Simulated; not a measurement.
# YAl₂: X-ray emission and the states behind it

YAl₂, cubic, space group Fd3̄m (No. 227); a = 7.849 Å. An LDA calculation by the program (a plane-wave cutoff of 420 eV and 10 × 10 × 10 k-points); the density of states was taken on 12 × 12 × 12 k-points. Each emission line was made from the density of states around the emitting atom, broadened by 0.8 eV (Gaussian, full width), by the core hole's lifetime and by 0.05 eV more for each eV of depth, for the lifetime of the hole that is left in the band, without transition matrix elements; energies count from the Fermi level, not from the core level.

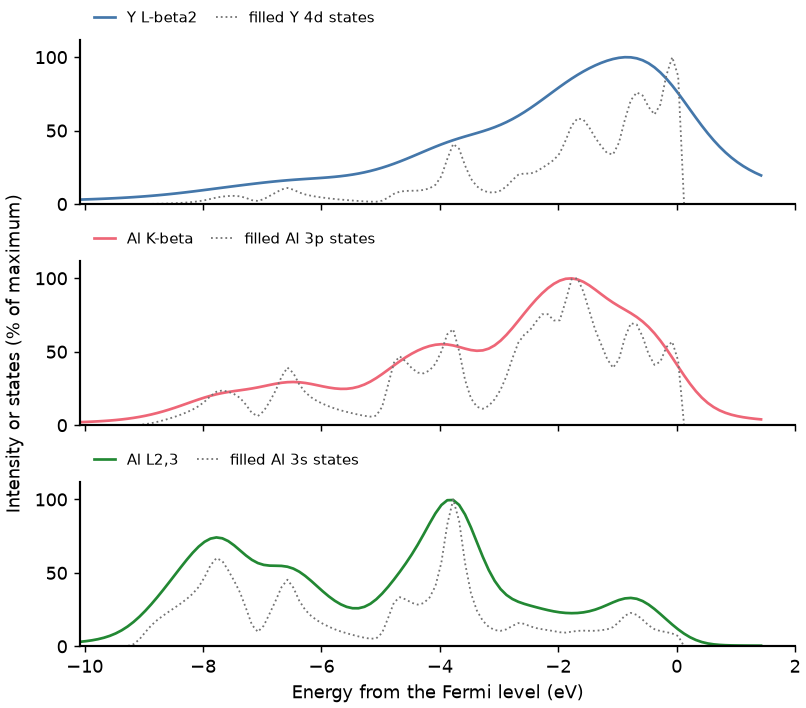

Maxima of at least 15 % of a line's height: Y L-beta2 at −0.8 eV; Al K-beta at −6.5 eV (29 %), −4.0 eV (55 %) and −1.8 eV (100 %); Al L2,3 at −7.8 eV (74 %), −3.8 eV (100 %) and −0.8 eV (33 %). Each line shows only some of the states around its own atom: Y L-beta2 the d states of Y; Al K-beta the p states of Al; Al L2,3 the s and d states of Al (this run's projection holds Al 3s alone).

Whether YAl₂ takes this structure at room conditions isn't tested here.

Measured cost: 5.4 s on 4 threads of Intel Xeon at 2.60GHz (Ice Lake), shared host (SCF, bands and DOS, LDA, YAl2, 6 atoms, k-mesh 10×10×10, cutoff 420 eV, dense mesh 12×12×12).
